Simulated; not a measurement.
# Bands by layer and vacuum level of the (111) face of CsCl-type MgRh (slab Mg6Rh5)

How far below the vacuum do the levels of the (111) face of CsCl-type MgRh (slab Mg6Rh5) lie, and where along the normal do they sit?

Method: DFT, PBEsol, plane-wave PAW, default files, scalar-relativistic, in the first sound run; inputs show where later runs differ.

## (1) The structure

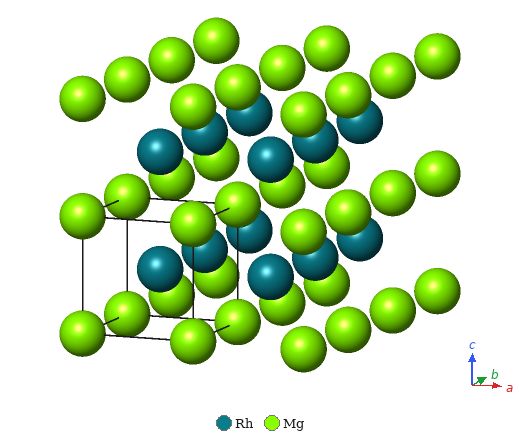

The cell as given, slightly off an axis (rhodium blue, magnesium green). 2×3×2 cells are drawn. Some periodic images of atoms are drawn too.

## (2) The crystal that the slab is cut from

The crystal itself, as given and without relaxation, is the reference for what the surface changes.

input.yaml

```yaml
crystal:
  lattice:
    - [3.0992, 0.0, 0.0]
    - [0.0, 3.0992, 0.0]
    - [0.0, 0.0, 3.0992]
  atoms:
    - { symbol: Rh, position: [0.5, 0.5, 0.5] }
    - { symbol: Mg, position: [0.0, 0.0, 0.0] }
kpoints:
  mp_grid: { grid: [8, 8, 8] }
scf:
  occupations: { method: fermi_dirac, width: 0.05 }
  n_extra_bands: 4
hamiltonian:
  xc: pbesol
  pseudopotentials: { kind: paw }
output:
  forces: true
  stress: true
```

Launch:

```console
$ dft run input.yaml --threads 4 --pin off --max-ram 14336MiB --backend cpu --events-out ev --progress --plain --runs-dir out
```

Numbers of over 12 decimals in the logs are rounded to 6 here.

The log of the run:

```text
scf.n_extra_bands = 4 over 14 filled bands (N_el = 27.0): the run solves 18 bands
Engine: dft, aarch64-unknown-linux-gnu
Pseudopotentials: kind: paw
Pseudopotential: Rh, paw, valence charge 17, recommended cutoff 420 eV (normal), Rh.paw
Pseudopotential: Mg, paw, valence charge 10, recommended cutoff 420 eV (normal), Mg.paw
Functional definition: PBEsol
  exchange = pbesol_x
  correlation = pbesol_c
Crystal: 2 atoms, lattice volume = 29.768 Å³
Basis set: ecut = 420 eV, 587 PW (Γ), exchange–correlation on 48×48×48 points (8 copies of the dense FFT grid, shifted against one another)
Bands: 18, of which v1, the nominal top of the filled ones, is band 14 counted from 1 (13 counted from 0)
Symmetry: 48 space group operations
Space group: Pm-3m (ITA 221), of the structure as read, at distance tolerance 3.1e-5 Å
k-points: 35 of 512
Non-local potential: Rh, projectors of the file, l = 0: 3, l = 1: 2, l = 2: 2, l = 3: 1
Non-local potential: Mg, projectors of the file, l = 0: 3, l = 1: 2, l = 2: 1
PAW form: soft (Blöchl's): semilocal exchange-correlation on the pseudo side does not see the compensation charge
PAW frozen core: Rh, regenerated for the run's functional, and the local potential with it (the file was generated under x = pbe(κ = 0.804, μ = 0.219515), c = pbe(β = 0.066725))
PAW frozen core: Mg, regenerated for the run's functional, and the local potential with it (the file was generated under x = pbe(κ = 0.804, μ = 0.219515), c = pbe(β = 0.066725))
PAW one-centre angular grid: Rh, 590 points (default); XC on 64 Gauss nodes
PAW one-centre angular grid: Mg, 110 points (default); XC on 64 Gauss nodes
Initial density: superposition of atomic densities (neutral atoms: chi_scale 0, normalization atom), corrected by the library's trained network
Initial wavefunctions: pseudopotential atomic-orbital guess
Functional: x = pbesol(κ = 0.804, μ = 0.123457), c = pbesol(β = 0.046)
SCF iter   1: F=—  HF=-8251.548776 eV  |F-HF|=—  |Δ(HF+E_count)|=         —  Δρ=6.16e-3  dr2=9.64e-3  ethr=1.77e-3  ⟨swp⟩=5.2  Hψ=2807  notcnv=0
preconditioner: auto → none  [metal: Δε(μ)=0.039 eV  Ē_g=8.961 eV  σ=0.050 eV  W_gap=0.19  n_scr=6 (ndim 8)  ℏωp=22.6 eV  f_vac=0.000  D(μ)=2.25/eV (n_scr^D=26)  sad-step TF]
SCF iter   2: F=—  HF=-8251.547940 eV  |F-HF|=—  |Δ(HF+E_count)|=   8.35e-4  Δρ=3.14e-3  dr2=2.69e-3  ethr=3.57e-5  ⟨swp⟩=2.2  Hψ=1081  notcnv=0
SCF iter   3: F=—  HF=-8251.547332 eV  |F-HF|=—  |Δ(HF+E_count)|=   6.08e-4  Δρ=2.69e-4  dr2=1.10e-5  ethr=9.96e-6  ⟨swp⟩=2.3  Hψ=849  notcnv=0
SCF iter   4: F=—  HF=-8251.547334 eV  |F-HF|=—  |Δ(HF+E_count)|=   2.20e-6  Δρ=6.08e-5  dr2=6.04e-7  ethr=4.09e-8  ⟨swp⟩=2.5  Hψ=1097  notcnv=0
iter 5 did not close the SCF: its close was put off for the readings that it lacked (scf_convergence_deferred on its scf_iter line)
SCF iter   5: F=-8251.547334 eV  HF=-8251.547334 eV  |F-HF|=4.62e-10  |Δ(HF+E_count)|=   6.16e-8  Δρ=8.80e-6  dr2=8.52e-9  ethr=2.24e-9  ⟨swp⟩=2.2  Hψ=1060  notcnv=0
SCF iter   6: F=-8251.547334 eV  HF=-8251.547334 eV  |F-HF|=3.57e-10  |Δ(HF+E_count)|=  5.31e-10  Δρ=1.23e-6  dr2=4.14e-10  ethr=3.16e-11  ⟨swp⟩=1.2  Hψ=1866  notcnv=0
SCF 1 converged in 6 iterations: F = -8251.547334 eV  dr2 = 4.14e-10
  greatest PAW one-centre occupation: 1.000 electrons in one spin orbital (limit 2), on the Mg atom at site 1 (counted from 0), in its partial waves of l = 0
SCF converged after 6 iterations
Free energy (F): -8251.547334 eV
Harris-Foulkes:  -8251.547334 eV  (|F-HF|=3.57e-10)
Internal energy: -8251.529657 eV  (E = F + TS)
E sigma→0 (E₀):  -8251.538496 eV
Entropy (-TS):   -0.017677 eV (-8.839 meV/atom)
Fermi energy:    13.701630 eV
--- Per-component energies (eV) ---
  E_band       = -465.238547
  E_kinetic    = 653.126579
  E_local      = -3255.819517  (includes V_loc(G=0)·N_el)
  E_nonlocal   = 455.457305
  E_hartree    = 1148.754861
  E_xc         = -250.040463
  E_vxc        = -316.143439  (∫ρ·V_xc dr)
  E_paw        = -3805.874635  (= ΣΔE_a)
  E_vpaw       = -299.370611  (= ΣTr[D̂ρ^β])
  E_aug_tail   = 0.000840  (compensation charges beyond the density's cutoff)
  E_ewald      = -3197.469689
  E_core_change = 0.335062  (= ΣΔE_core)
  E_smearing   = -0.017677  (= −TS)
  E_closure    = 0.000000  (closes the sum)
  Σ components = -8251.547334   (vs F -8251.547334, Δ=0.00e0)
--- Forces (eV/Å), atoms counted from 1 ---
  atom   1  Rh     0.00000000     0.00000000     0.00000000
  atom   2  Mg    -0.00000000     0.00000000     0.00000000
  max |Σ_I F_I| component: 1.30e-28 eV/Å
--- Stress (GPa, compression-positive) ---
       -1.782922       0.000000       0.000000
        0.000000      -1.782922       0.000000
        0.000000       0.000000      -1.782922
  P = ⅓ Tr σ = -1.7829 GPa (-17.829 kbar)
```

Wall time 1 s (4 threads of Arm Neoverse V1, shared host); peak memory 0.29 GiB.

In the SCF lines HF is the Harris–Foulkes energy and dr2 the Hartree energy of the density residual, in eV; the loop may stop once dr2 is under the threshold and the program's other checks hold. Hψ counts applications of the Hamiltonian.

This step gave:

```
free energy             : -8251.5473 eV
energy at zero smearing : -8251.5385 eV
smearing term TS        : 0.01768 eV
Fermi energy            : 13.70 eV
symmetry operations     : 48
pressure                : -1.783 GPa
```

At -1.8 GPa the cell is away from the equilibrium volume of this level: left free, it would shrink.

## (3) Relaxation

System of this step: Mg6Rh5. The cell holds 11 atoms: 6 Mg and 5 Rh. Its edges and angles: a = 4.383 Å, b = 4.383 Å, c = 22.947 Å, α = 90.0°, β = 90.0°, γ = 60.0°. It derives from MgRh. How the cell was made: not stoichiometric; both faces alike. Regions: L1, 1 atom (1 Mg); L2, 1 atom (1 Rh); L3, 1 atom (1 Mg); mid, 3 atoms (2 Mg and 1 Rh); rest, 5 atoms (3 Rh and 2 Mg). Vacuum lies along c.

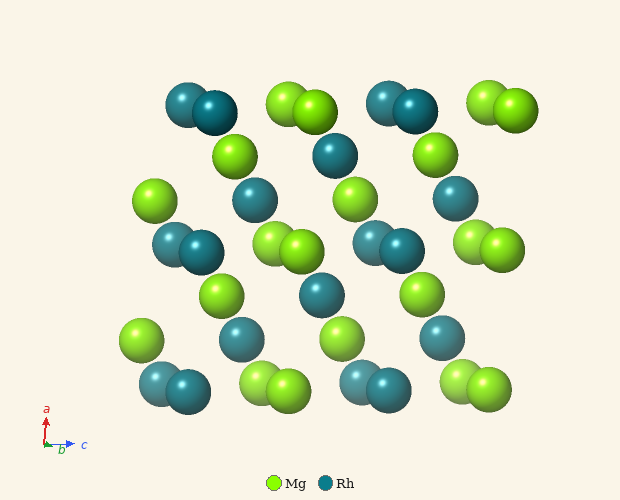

The cell of this step (magnesium green, rhodium blue). 2×1×1 cells are drawn. Some periodic images of atoms are drawn too.

Levels and vacuum steps follow bond lengths, so the atoms are relaxed first. 5 atoms are held to stand for the bulk.

input.yaml

```yaml
crystal:
  lattice:
    - [4.3829306725, 0.0, 0.0]
    - [2.1914653363, 3.7957293054, 0.0]
    - [0.0, 0.0, 22.9466197714]
  atoms:
    - { symbol: Mg, position: [0.0, 0.0, 0.694944176] }
    - { symbol: Rh, position: [0.333333333, 0.333333333, 0.655955341] }
    - { symbol: Mg, position: [0.666666667, 0.666666667, 0.616966506] }
    - { symbol: Rh, position: [0.0, 0.0, 0.57797767] }
    - { symbol: Mg, position: [0.333333333, 0.333333333, 0.538988835] }
    - { symbol: Rh, position: [0.666666667, 0.666666667, 0.5] }
    - { symbol: Mg, position: [0.0, 0.0, 0.461011165] }
    - { symbol: Rh, position: [0.333333333, 0.333333333, 0.42202233] }
    - { symbol: Mg, position: [0.666666667, 0.666666667, 0.383033494] }
    - { symbol: Rh, position: [0.0, 0.0, 0.344044659] }
    - { symbol: Mg, position: [0.333333333, 0.333333333, 0.305055824] }
kpoints:
  mp_grid: { grid: [12, 12, 1] }
scf:
  occupations: { method: fermi_dirac, width: 0.05 }
  n_extra_bands: 10
hamiltonian:
  xc: pbesol
  pseudopotentials: { kind: paw }
output:
  forces: true
  write_potential: true
  volumetric_format: []
relax:
  f_tol: 0.03
  max_steps: 45
  constraints: [{ sites: [3, 4, 5, 6, 7] }]
```

The log of the run:

```text
[...]
Crystal: 11 atoms, lattice volume = 381.750 Å³
Basis set: ecut = 420 eV, 7487 PW (Γ), exchange–correlation on 60×60×320 points (8 copies of the dense FFT grid, shifted against one another)
Bands: 83, of which v1, the nominal top of the filled ones, is band 73 counted from 1 (72 counted from 0)
Symmetry: 12 space group operations
[...]
k-points: 19 of 144
[...]
SCF iter   1: F=—  HF=-43167.489849 eV  |F-HF|=—  |Δ(HF+E_count)|=         —  Δρ=5.24e-3  dr2=1.09e0  ethr=1.77e-3  ⟨swp⟩=8.2  Hψ=6466  notcnv=0  defer=8
[...]
SCF iter   7: F=-43167.412854 eV  HF=-43167.412854 eV  |F-HF|=5.24e-8  |Δ(HF+E_count)|=   1.26e-5  Δρ=7.98e-6  dr2=4.61e-7  ethr=1.30e-9  ⟨swp⟩=9.3  Hψ=12369  notcnv=0
SCF 1 converged in 7 iterations: F = -43167.412854 eV  dr2 = 4.61e-7
[...]
relax step   1: F+E_penalty+E_count = -43167.41285358 eV  Δ(F+E_penalty+E_count) = +0.000e0 eV  max|allowed force component| = 4.443e-1 eV/Å  Δτ_max = 0.0000 Å  (7 SCF iters, dr2 threshold 2.25e-5 eV, accepted)
[...]
iter 1 solved again at ethr=1.77e-4 eV; its pass at ethr=3.10e-3 eV (dr2=2.57e-1 eV) is discarded
[...]
SCF iter   6: F=-43167.460464 eV  HF=-43167.460462 eV  |F-HF|=1.69e-6  |Δ(HF+E_count)|=   3.19e-6  Δρ=2.79e-5  dr2=4.90e-6  ethr=8.51e-9  ⟨swp⟩=11.9  Hψ=14600  notcnv=0
SCF 2 converged in 6 iterations: F = -43167.460464 eV  dr2 = 4.90e-6
relax step   2: F+E_penalty+E_count = -43167.46046388 eV  Δ(F+E_penalty+E_count) = -4.761e-2 eV  max|allowed force component| = 4.514e-2 eV/Å  Δτ_max = 0.1013 Å  (6 SCF iters, dr2 threshold 1.23e-5 eV, accepted)
SCF iter   1: F=—  HF=-43167.461081 eV  |F-HF|=—  |Δ(HF+E_count)|=         —  Δρ=4.99e-4  dr2=1.81e-3  ethr=2.15e-5  ⟨swp⟩=3.1  Hψ=2861  notcnv=0  defer=34
[...]
SCF iter   6: F=-43167.461358 eV  HF=-43167.461358 eV  |F-HF|=8.25e-8  |Δ(HF+E_count)|=   1.91e-7  Δρ=3.31e-6  dr2=6.77e-8  ethr=6.90e-11  ⟨swp⟩=8.7  Hψ=11684  notcnv=0
SCF 3 converged in 6 iterations: F = -43167.461358 eV  dr2 = 6.77e-8
relax step   3: F+E_penalty+E_count = -43167.46135838 eV  Δ(F+E_penalty+E_count) = -8.945e-4 eV  max|allowed force component| = 3.188e-3 eV/Å  Δτ_max = 0.0114 Å  (6 SCF iters, accepted)
NSCF: frozen V_eff on 19 k-points
the band table was solved once a step of the walk had ended and its energy, with any forces and stress, was formed, with the checks that follow a solve (7848 applications of the Hamiltonian). They found nothing against the state; the energy, forces and stress were not computed again (output.eigenvalues in the input reference)
WARN: The output density's exchange-correlation potential varies sharply where the density is thin. Do not read a vacuum level from v_tot or v_xc, or from such a field of the output density. On a cell that repeats whose density bears no net charge and no dipole along the vacuum's axis use v_es (v_loc + v_h of the components); under efield.dipole_correction with no amplitude use v_es + v_field, which holds any externa [...]
SCF converged after 6 iterations
Free energy (F): -43167.461358 eV
[...]
Internal energy: -43167.418057 eV  (E = F + TS)
E sigma→0 (E₀):  -43167.439708 eV
Entropy (-TS):   -0.043301 eV (-3.936 meV/atom)
Fermi energy:    3.783195 eV
[...]
--- Forces (eV/Å), atoms counted from 1 ---
  atom   1  Mg     0.00000000    -0.00000000     0.00237619
  atom   2  Rh     0.00000000    -0.00000000     0.00113457
  atom   3  Mg    -0.00000000     0.00000000     0.00318841
  atom   4  Rh     0.00000000    -0.00000000     0.09421440
  atom   5  Mg     0.00000000    -0.00000000    -0.30263022
  atom   6  Rh     0.00000000     0.00000000     0.00000000
  atom   7  Mg    -0.00000000     0.00000000     0.30263022
  atom   8  Rh    -0.00000000     0.00000000    -0.09421440
  atom   9  Mg     0.00000000    -0.00000000    -0.00318841
  atom  10  Rh    -0.00000000     0.00000000    -0.00113457
  atom  11  Mg    -0.00000000     0.00000000    -0.00237619
  max |Σ_I F_I| component: 2.43e-17 eV/Å
--- Band table (eV; the first three rows and the last of 19) ---
  k-point 0: bands = [... 69 lower, 3.4001, 3.4001, 4.0907, 4.1034, 4.1034, 5.6881, 6.8652, 7.6037, ... 6 higher]
  k-point 1: bands = [... 69 lower, 3.3718, 3.4045, 3.9536, 4.0932, 4.2371, 5.7922, 6.9365, 7.6328, ... 6 higher]
  k-point 2: bands = [... 69 lower, 3.2933, 3.4351, 3.6196, 4.0627, 4.5240, 5.9886, 6.4441, 6.9601, ... 6 higher]
  k-point 18: bands = [... 69 lower, 3.0747, 3.0747, 3.0855, 3.6877, 3.7287, 3.7287, 4.7414, 4.7414, ... 6 higher]
--- Relaxed structure (3 steps of the walk, 3 accepted, 0 SCFs on fresh bases) ---
  F+E_penalty+E_count = -43167.46135838 eV   max|allowed force component| = 3.188e-3 eV/Å
  atoms:
    - { symbol: Mg, position: [-2.2709107320115743e-17, -2.3610653975552915e-17, 0.692618] }
    - { symbol: Rh, position: [0.333333, 0.333333, 0.651902] }
    - { symbol: Mg, position: [0.666667, 0.666667, 0.616316] }
    - { symbol: Rh, position: [-2.2709107320115743e-17, -2.2709107320115743e-17, 0.577978] }
    - { symbol: Mg, position: [0.333333, 0.333333, 0.538988835] }
    - { symbol: Rh, position: [0.666667, 0.666667, 0.5] }
[...]
- { symbol: Rh, position: [0.333333, 0.333333, 0.42202233] }
    - { symbol: Mg, position: [0.666667, 0.666667, 0.383684] }
[...]
- { symbol: Mg, position: [0.333333, 0.333333, 0.307382] }
```

Elapsed: 29 s, on 4 threads; peak memory 1.2 GiB.

The steps of the relaxation:

| step | energy less that of the first step (eV) | largest force component (eV/Å) |
| --- | --- | --- |
| 1 | 0.0000 | 0.4443 |
| 2 | -0.0476 | 0.0451 |
| 3 | -0.0485 | 0.0032 |

The run keeps the 12 symmetry operations that it works with, so distortions that break them were not tested.

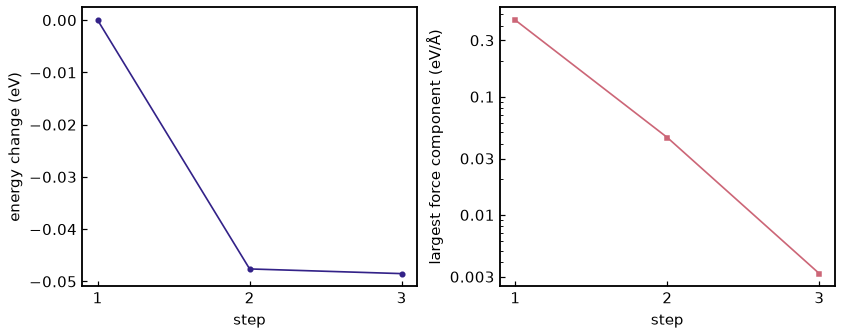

Energy and largest force along the relaxation.

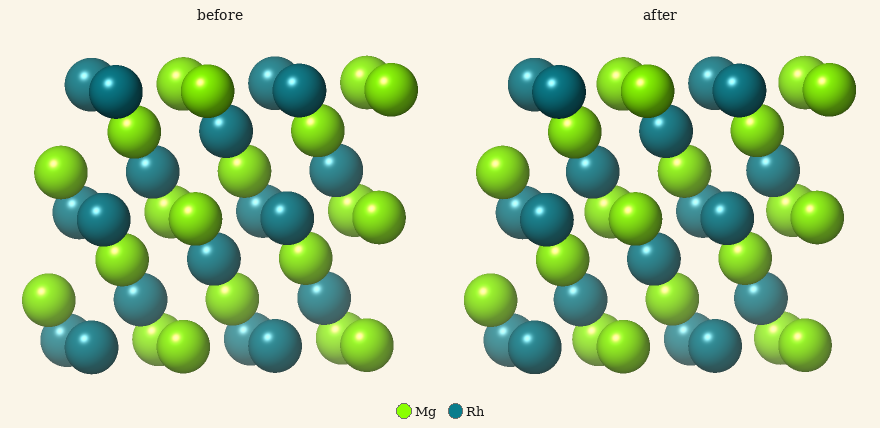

The structure before and after the relaxation, drawn at the same scale.

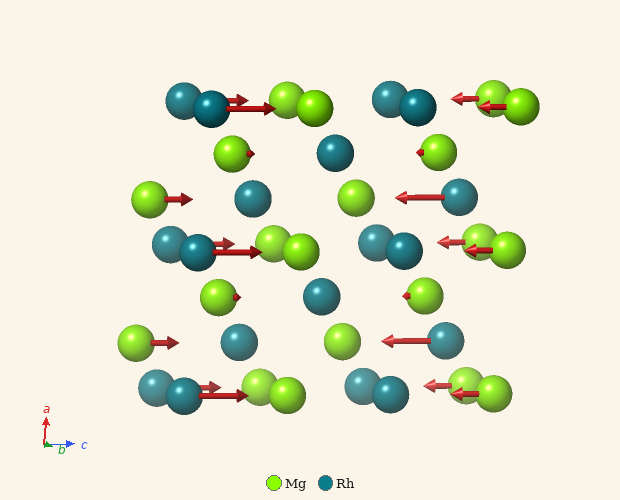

Displacements in the relaxation, exaggerated; the longest in the cell stands for 0.09 Å. 2×1×1 cells are drawn. Some periodic images of atoms are drawn too.

The atoms that moved most (Å):

| atom | dx | dy | dz | length |
| --- | --- | --- | --- | --- |
| Rh10 | 0.000 | 0.000 | 0.093 | 0.093 |
| Rh2 | 0.000 | 0.000 | -0.093 | 0.093 |
| Mg11 | 0.000 | 0.000 | 0.053 | 0.053 |
| Mg1 | 0.000 | 0.000 | -0.053 | 0.053 |
| Mg3 | 0.000 | 0.000 | -0.015 | 0.015 |
| Mg9 | 0.000 | 0.000 | 0.015 | 0.015 |

Numbers from this step:

```yaml
free_energy: -43167.4614 eV
energy_at_zero_smearing: -43167.4397 eV
smearing_term_ts: 0.04330 eV
fermi_energy: 3.783 eV
symmetry_operations: 12
work_function_upper_face: 3.624 eV
work_function_lower_face: 3.624 eV
```

The relaxation ends 4.4 meV an atom lower, with a largest force component of 0.0032 eV/Å on the free atoms.

(Continued in part 2 of 3.)

[Logs are printed without paths, hosts, clocks, repeated set-up lines and the standing remarks that a program may print on its own settings, such as how far it seeks lower states.]

[Hosts, paths, dates, database ids (printed as entryN), source tags and the programs' standing remarks are cut or masked in the printed files.]

[Maps of the electrostatic potential energy from the program leave out the sawtooth potential of an applied field or a dipole correction, so their vacuum need not be flat; work functions include it.]
